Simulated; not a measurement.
Molecular dynamics, with input and output: CH3ClN2 (part 1 of 3)

The run: molecular dynamics of CH3ClN2, SMILES N=C(N)Cl. Method and program: RKS PBE-d3bj/6-31G*.

The geometry comes from this level: PBE0-D4/def2-TZVP. Figures and captions count atoms from 1; the log counts them from 0 in places.

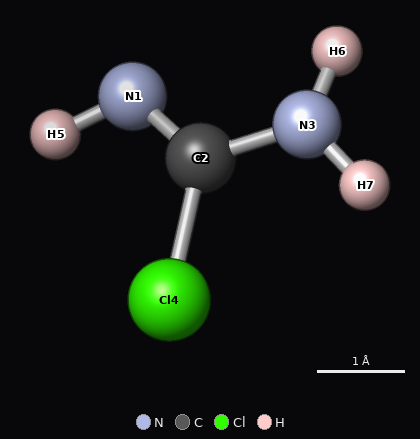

Fig. 1: The starting structure (ball-and-stick view, seen at a tilt; atoms are numbered from 1 in the order of the input). Bond lengths as drawn: C–Cl 1.77 Å, C–N 1.25 to 1.36 Å and H–N 1.00 to 1.01 Å.

### Input
```yaml
crystal:
  periodic: [false, false, false]
  atoms:
    - {symbol: N, position_ang: [-0.598290, 1.245157, -0.155719]}
    - {symbol: C, position_ang: [-0.234498, 0.046051, -0.142440]}
    - {symbol: N, position_ang: [0.756740, -0.448970, 0.638898]}
    - {symbol: Cl, position_ang: [-0.983734, -1.237765, -1.105536]}
    - {symbol: H, position_ang: [-1.391501, 1.415984, -0.759261]}
    - {symbol: H, position_ang: [1.338959, 0.238301, 1.087860]}
    - {symbol: H, position_ang: [1.173625, -1.326758, 0.390598]}
basis:
  gaussian: {orbitals: "6-31G*"}
hamiltonian: {xc: {name: PBE}, dispersion: d3bj}
md: {timestep: 0.5 fs, n_steps: 50, ensemble: nve, temperature: 1500, initial_velocities: maxwell_boltzmann, seed: 266}
```

Machine: 2 threads of INTEL XEON PLATINUM @ 2.10GHz, 23 GiB of memory available, shared host.

Run as:
```bash
dft run in.yaml --threads 2 --pin off --events-out ev --progress --plain --max-ram 4352MiB
```

### Log
```
Functional definition: PBE
  name "PBE"
  cite "Perdew, Burke & Ernzerhof, Phys. Rev. Lett. 77, 3865 (1996) doi:10.1103/PhysRevLett.77.3865"
  parent pbe
  parameter kappa = 0.804
  parameter beta = 0.06672455060314922
  exchange = pbe_x(kappa = kappa, mu = beta*pi^2/3)
  correlation = pbe_c(beta = beta)
882 factors; their error is unknown
mean field evaluation 1: about -16568.3421 eV, gradient 6.9e1 eV
mean field evaluation 2: about -16519.3105 eV, gradient 1.5e2 eV
mean field evaluation 4: about -16577.5188 eV, gradient 1.5e1 eV
mean field evaluation 8: about -16577.9529 eV, gradient 1.3e-1 eV
mean field evaluation 16: about -16577.9010 eV, gradient 6.0e-4 eV
mean field -16577.90100355 eV, -609.2266249754 hartree, gradient 2.3e-5 eV, S^2 0.000000; 0 other end points of the search recorded, 0 dependent functions left out
the calculation of the forces begins
reference -16577.90102613 eV, -609.2266258054 hartree; 20, 20 occupied and 50, 50 virtual orbitals, 882 factors
md step     0: t =     0.00 fs  T =  1500.0 K  F+E_penalty+E_count = -16578.03791696 eV  E_kin = 0.969450 eV  conserved = -16577.06846697 eV  (29 SCF iters)
these checks for a lower state are left out or cut short: starts, cluster_reference, orbital_swaps, neighbouring_geometries, increment
882 factors; their error is unknown
mean field -16577.88782483 eV, -609.2261406664 hartree, gradient 9.4e-6 eV, S^2 0.000000; 0 other end points of the search recorded, 0 dependent functions left out
the calculation of the forces begins
reference -16577.88784744 eV, -609.2261414975 hartree; 20, 20 occupied and 50, 50 virtual orbitals, 882 factors
md step     1: t =     0.50 fs  T =  1479.8 K  F+E_penalty+E_count = -16578.02449250 eV  E_kin = 0.956393 eV  conserved = -16577.06809997 eV  (32 SCF iters, 3 dispersion substeps)
[... from here on the SCF iterations and repeated set-up lines of each step are left out, up to the last step ...]
md step     2: t =     1.00 fs  T =  1407.1 K  F+E_penalty+E_count = -16577.97689743 eV  E_kin = 0.909411 eV  conserved = -16577.06748680 eV  (31 SCF iters, 3 dispersion substeps)
md step     3: t =     1.50 fs  T =  1295.8 K  F+E_penalty+E_count = -16577.90437635 eV  E_kin = 0.837495 eV  conserved = -16577.06688170 eV  (31 SCF iters, 3 dispersion substeps)
md step     4: t =     2.00 fs  T =  1160.4 K  F+E_penalty+E_count = -16577.81636755 eV  E_kin = 0.749941 eV  conserved = -16577.06642692 eV  (31 SCF iters, 3 dispersion substeps)
md step     5: t =     2.50 fs  T =  1012.3 K  F+E_penalty+E_count = -16577.72034088 eV  E_kin = 0.654276 eV  conserved = -16577.06606464 eV  (31 SCF iters, 3 dispersion substeps)
md step     6: t =     3.00 fs  T =   861.5 K  F+E_penalty+E_count = -16577.62244879 eV  E_kin = 0.556796 eV  conserved = -16577.06565297 eV  (31 SCF iters, 3 dispersion substeps)
md step     7: t =     3.50 fs  T =   718.4 K  F+E_penalty+E_count = -16577.52944210 eV  E_kin = 0.464305 eV  conserved = -16577.06513680 eV  (30 SCF iters, 3 dispersion substeps)
md step     8: t =     4.00 fs  T =   595.5 K  F+E_penalty+E_count = -16577.44945035 eV  E_kin = 0.384853 eV  conserved = -16577.06459769 eV  (30 SCF iters, 3 dispersion substeps)
md step     9: t =     4.50 fs  T =   505.4 K  F+E_penalty+E_count = -16577.39081772 eV  E_kin = 0.326635 eV  conserved = -16577.06418268 eV  (30 SCF iters, 3 dispersion substeps)
md step    10: t =     5.00 fs  T =   457.9 K  F+E_penalty+E_count = -16577.35992809 eV  E_kin = 0.295916 eV  conserved = -16577.06401231 eV  (31 SCF iters, 3 dispersion substeps)
md step    11: t =     5.50 fs  T =   456.8 K  F+E_penalty+E_count = -16577.35934931 eV  E_kin = 0.295216 eV  conserved = -16577.06413378 eV  (31 SCF iters, 3 dispersion substeps)
md step    12: t =     6.00 fs  T =   499.0 K  F+E_penalty+E_count = -16577.38705192 eV  E_kin = 0.322531 eV  conserved = -16577.06452088 eV  (31 SCF iters, 3 dispersion substeps)
md step    13: t =     6.50 fs  T =   575.1 K  F+E_penalty+E_count = -16577.43678166 eV  E_kin = 0.371689 eV  conserved = -16577.06509297 eV  (31 SCF iters, 3 dispersion substeps)
md step    14: t =     7.00 fs  T =   670.8 K  F+E_penalty+E_count = -16577.49930256 eV  E_kin = 0.433560 eV  conserved = -16577.06574219 eV  (32 SCF iters, 3 dispersion substeps)
md step    15: t =     7.50 fs  T =   770.2 K  F+E_penalty+E_count = -16577.56411278 eV  E_kin = 0.497758 eV  conserved = -16577.06635487 eV  (32 SCF iters, 3 dispersion substeps)
md step    16: t =     8.00 fs  T =   857.9 K  F+E_penalty+E_count = -16577.62128289 eV  E_kin = 0.554456 eV  conserved = -16577.06682678 eV  (32 SCF iters, 3 dispersion substeps)
md step    17: t =     8.50 fs  T =   922.3 K  F+E_penalty+E_count = -16577.66314143 eV  E_kin = 0.596064 eV  conserved = -16577.06707776 eV  (33 SCF iters, 3 dispersion substeps)
md step    18: t =     9.00 fs  T =   956.9 K  F+E_penalty+E_count = -16577.68553831 eV  E_kin = 0.618462 eV  conserved = -16577.06707582 eV  (51 SCF iters, 3 dispersion substeps)
md step    19: t =     9.50 fs  T =   961.5 K  F+E_penalty+E_count = -16577.68828896 eV  E_kin = 0.621417 eV  conserved = -16577.06687231 eV  (32 SCF iters, 3 dispersion substeps)
md step    20: t =    10.00 fs  T =   940.3 K  F+E_penalty+E_count = -16577.67431328 eV  E_kin = 0.607702 eV  conserved = -16577.06661083 eV  (32 SCF iters, 3 dispersion substeps)
md step    21: t =    10.50 fs  T =   898.9 K  F+E_penalty+E_count = -16577.64743940 eV  E_kin = 0.580982 eV  conserved = -16577.06645692 eV  (32 SCF iters, 3 dispersion substeps)
md step    22: t =    11.00 fs  T =   841.0 K  F+E_penalty+E_count = -16577.60997728 eV  E_kin = 0.543508 eV  conserved = -16577.06646940 eV  (32 SCF iters, 3 dispersion substeps)
md step    23: t =    11.50 fs  T =   766.4 K  F+E_penalty+E_count = -16577.56189252 eV  E_kin = 0.495354 eV  conserved = -16577.06653879 eV  (33 SCF iters, 3 dispersion substeps)
md step    24: t =    12.00 fs  T =   674.5 K  F+E_penalty+E_count = -16577.50239792 eV  E_kin = 0.435920 eV  conserved = -16577.06647808 eV  (32 SCF iters, 3 dispersion substeps)
md step    25: t =    12.50 fs  T =   567.1 K  F+E_penalty+E_count = -16577.43269541 eV  E_kin = 0.366526 eV  conserved = -16577.06616940 eV  (33 SCF iters, 3 dispersion substeps)
md step    26: t =    13.00 fs  T =   452.0 K  F+E_penalty+E_count = -16577.35774829 eV  E_kin = 0.292115 eV  conserved = -16577.06563343 eV  (33 SCF iters, 3 dispersion substeps)
md step    27: t =    13.50 fs  T =   342.0 K  F+E_penalty+E_count = -16577.28601633 eV  E_kin = 0.221024 eV  conserved = -16577.06499244 eV  (32 SCF iters, 3 dispersion substeps)
md step    28: t =    14.00 fs  T =   252.5 K  F+E_penalty+E_count = -16577.22761064 eV  E_kin = 0.163213 eV  conserved = -16577.06439801 eV  (33 SCF iters, 3 dispersion substeps)
md step    29: t =    14.50 fs  T =   198.0 K  F+E_penalty+E_count = -16577.19194172 eV  E_kin = 0.127966 eV  conserved = -16577.06397611 eV  (32 SCF iters, 3 dispersion substeps)
md step    30: t =    15.00 fs  T =   188.6 K  F+E_penalty+E_count = -16577.18570125 eV  E_kin = 0.121893 eV  conserved = -16577.06380821 eV  (34 SCF iters, 3 dispersion substeps)
md step    31: t =    15.50 fs  T =   228.4 K  F+E_penalty+E_count = -16577.21154259 eV  E_kin = 0.147615 eV  conserved = -16577.06392725 eV  (33 SCF iters, 3 dispersion substeps)
md step    32: t =    16.00 fs  T =   314.5 K  F+E_penalty+E_count = -16577.26755714 eV  E_kin = 0.203240 eV  conserved = -16577.06431667 eV  (33 SCF iters, 3 dispersion substeps)
md step    33: t =    16.50 fs  T =   437.4 K  F+E_penalty+E_count = -16577.34757503 eV  E_kin = 0.282668 eV  conserved = -16577.06490685 eV  (32 SCF iters)
md step    34: t =    17.00 fs  T =   582.9 K  F+E_penalty+E_count = -16577.44232967 eV  E_kin = 0.376755 eV  conserved = -16577.06557480 eV  (32 SCF iters)
md step    35: t =    17.50 fs  T =   735.4 K  F+E_penalty+E_count = -16577.54144882 eV  E_kin = 0.475285 eV  conserved = -16577.06616387 eV  (32 SCF iters)
md step    36: t =    18.00 fs  T =   881.0 K  F+E_penalty+E_count = -16577.63591657 eV  E_kin = 0.569378 eV  conserved = -16577.06653815 eV  (32 SCF iters)
md step    37: t =    18.50 fs  T =  1011.0 K  F+E_penalty+E_count = -16577.72010110 eV  E_kin = 0.653427 eV  conserved = -16577.06667400 eV  (31 SCF iters)
md step    38: t =    19.00 fs  T =  1122.2 K  F+E_penalty+E_count = -16577.79201079 eV  E_kin = 0.725293 eV  conserved = -16577.06671771 eV  (31 SCF iters)
md step    39: t =    19.50 fs  T =  1213.3 K  F+E_penalty+E_count = -16577.85103784 eV  E_kin = 0.784130 eV  conserved = -16577.06690776 eV  (32 SCF iters)
md step    40: t =    20.00 fs  T =  1279.7 K  F+E_penalty+E_count = -16577.89445107 eV  E_kin = 0.827089 eV  conserved = -16577.06736175 eV  (32 SCF iters)
md step    41: t =    20.50 fs  T =  1311.8 K  F+E_penalty+E_count = -16577.91574055 eV  E_kin = 0.847818 eV  conserved = -16577.06792249 eV  (31 SCF iters)
md step    42: t =    21.00 fs  T =  1297.7 K  F+E_penalty+E_count = -16577.90694221 eV  E_kin = 0.838685 eV  conserved = -16577.06825734 eV  (31 SCF iters)
md step    43: t =    21.50 fs  T =  1230.7 K  F+E_penalty+E_count = -16577.86351621 eV  E_kin = 0.795403 eV  conserved = -16577.06811287 eV  (31 SCF iters)
md step    44: t =    22.00 fs  T =  1115.1 K  F+E_penalty+E_count = -16577.78813519 eV  E_kin = 0.720664 eV  conserved = -16577.06747134 eV  (30 SCF iters)
md step    45: t =    22.50 fs  T =   966.3 K  F+E_penalty+E_count = -16577.69104646 eV  E_kin = 0.624534 eV  conserved = -16577.06651216 eV  (31 SCF iters)
md step    46: t =    23.00 fs  T =   807.6 K  F+E_penalty+E_count = -16577.58740834 eV  E_kin = 0.521920 eV  conserved = -16577.06548865 eV  (31 SCF iters)
md step    47: t =    23.50 fs  T =   663.4 K  F+E_penalty+E_count = -16577.49338706 eV  E_kin = 0.428759 eV  conserved = -16577.06462851 eV  (30 SCF iters)
md step    48: t =    24.00 fs  T =   554.7 K  F+E_penalty+E_count = -16577.42257227 eV  E_kin = 0.358486 eV  conserved = -16577.06408601 eV  (31 SCF iters)
md step    49: t =    24.50 fs  T =   494.5 K  F+E_penalty+E_count = -16577.38351139 eV  E_kin = 0.319581 eV  conserved = -16577.06393078 eV  (32 SCF iters)
these checks for a lower state are left out or cut short: starts, cluster_reference, orbital_swaps, neighbouring_geometries, increment
882 factors; their error is unknown
mean field -16577.24523276 eV, -609.2025258434 hartree, gradient 1.1e-5 eV, S^2 0.000000; 0 other end points of the search recorded, 0 dependent functions left out
the calculation of the forces begins
reference -16577.24525604 eV, -609.2025266992 hartree; 20, 20 occupied and 50, 50 virtual orbitals, 882 factors
882 factors; their error is unknown
mean field evaluation 416: about -16577.2452 eV, gradient 1.0e-3 eV
mean field -16577.24523276 eV, -609.2025258434 hartree, gradient 1.1e-5 eV, S^2 0.000000; 1 other end points of the search recorded, 0 dependent functions left out
the calculation of the forces begins
reference -16577.24525604 eV, -609.2025266992 hartree; 20, 20 occupied and 50, 50 virtual orbitals, 882 factors
md step    50: t =    25.00 fs  T =   486.6 K  F+E_penalty+E_count = -16577.37860832 eV  E_kin = 0.314460 eV  conserved = -16577.06414801 eV  (51 SCF iters)
```

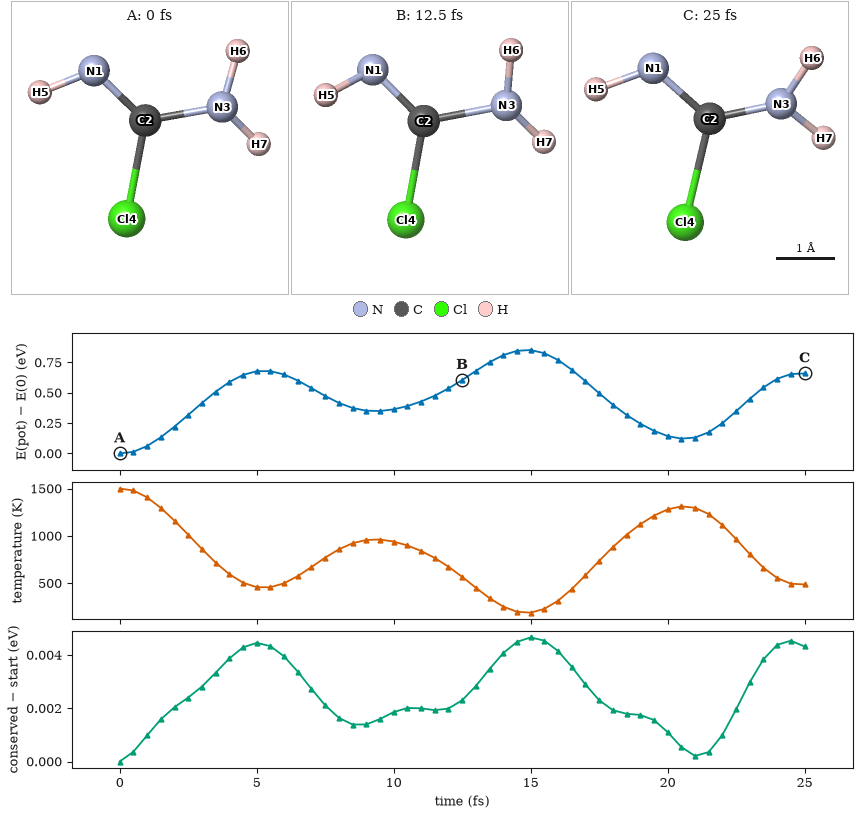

Fig. 2: Frames of the molecular dynamics (ball-and-stick, seen at an oblique angle) above the curves, on which the letters mark them. The trajectory kept here has 51 frames over 25 fs. The temperature starts at 1500 K, ranges from 189 to 1500 K and averages 721 K over the second half. The potential energy ends 0.659 eV above its first value. The conserved quantity stays within 0.0047 eV. After an unweighted best fit of the last frame on the first, the root-mean-square displacement is 0.14 Å, and H6 has moved furthest (0.26 Å).

```
Total energy: -16577.37863161 eV, -609.2074281608 hartree
Atom 0 at    -0.590416     1.290615    -0.148036 Å, force     0.506606    -2.062804    -0.152607 eV/Å
Atom 1 at    -0.168061     0.037457    -0.087379 Å, force    -5.399077     5.301908    -3.472982 eV/Å
Atom 2 at     0.775291    -0.384934     0.644785 Å, force     5.437031    -4.770733     2.734818 eV/Å
Atom 3 at    -1.018203    -1.275713    -1.140303 Å, force     0.618296     0.121669     0.458178 eV/Å
Atom 4 at    -1.430420     1.495116    -0.749769 Å, force     0.845016    -0.758307     0.708674 eV/Å
Atom 5 at     1.299482     0.018652     1.413000 Å, force    -0.754936     1.351880     0.011032 eV/Å
Atom 6 at     1.305395    -1.270756     0.433997 Å, force    -1.252937     0.816386    -0.287113 eV/Å
Dipole moment:     0.476372    -0.214043     0.322283 e Å
```

### Trajectory as extended XYZ (Å, eV, eV/Å), 51 frames, from step=0 to step=50
```
7
Properties=species:S:1:pos:R:3:forces:R:3 step=0 time_fs=0.0 energy=-16578.03792 temperature=1500.0
N    -0.5983    1.2452   -0.1557    0.0427   1.2924   0.3142
C    -0.2345    0.0461   -0.1424    0.1738  -0.3550  -0.0072
N     0.7567   -0.4490    0.6389   -0.0531  -0.2087   0.3502
Cl   -0.9837   -1.2378   -1.1055   -0.3707  -0.7415  -0.4926
H    -1.3915    1.4160   -0.7593   -0.4083   0.1186  -0.2774
H     1.3390    0.2383    1.0879    0.3207   0.3532   0.2235
H     1.1736   -1.3268    0.3906    0.2950  -0.4591  -0.1106
7
Properties=species:S:1:pos:R:3:forces:R:3 step=1 time_fs=0.5 energy=-16578.02449 temperature=1479.8
N    -0.5981    1.2504   -0.1597    0.2020   0.4922   0.3531
C    -0.2324    0.0373   -0.1371   -0.4744   0.7612  -0.4036
N     0.7550   -0.4484    0.6359    0.2766   0.0748   0.8248
Cl   -0.9839   -1.2374   -1.1061   -0.3664  -0.7814  -0.4573
H    -1.4158    1.4233   -0.7388   -0.1846  -0.0260  -0.1846
H     1.3450    0.2234    1.0977    0.1715   0.5145   0.2294
H     1.1925   -1.3099    0.4131    0.3753  -1.0353  -0.3619
7
Properties=species:S:1:pos:R:3:forces:R:3 step=2 time_fs=1.0 energy=-16577.97690 temperature=1407.1
N    -0.5978    1.2557   -0.1637    0.2742  -0.2068   0.3666
C    -0.2303    0.0287   -0.1319   -1.1051   1.7840  -0.8066
N     0.7533   -0.4478    0.6331    0.7103   0.2507   1.2944
Cl   -0.9840   -1.2370   -1.1067   -0.3631  -0.8206  -0.4238
H    -1.4406    1.4305   -0.7188    0.0920  -0.1760  -0.0682
H     1.3515    0.2098    1.1081   -0.0166   0.6354   0.2022
H     1.2123   -1.2955    0.4348    0.4082  -1.4669  -0.5648
```

Run time: the run behind this (7 atoms in its input) took 36 s (wall time) on 2 threads of Intel Xeon Platinum 8581C. The machine was shared, and the program was a development build.
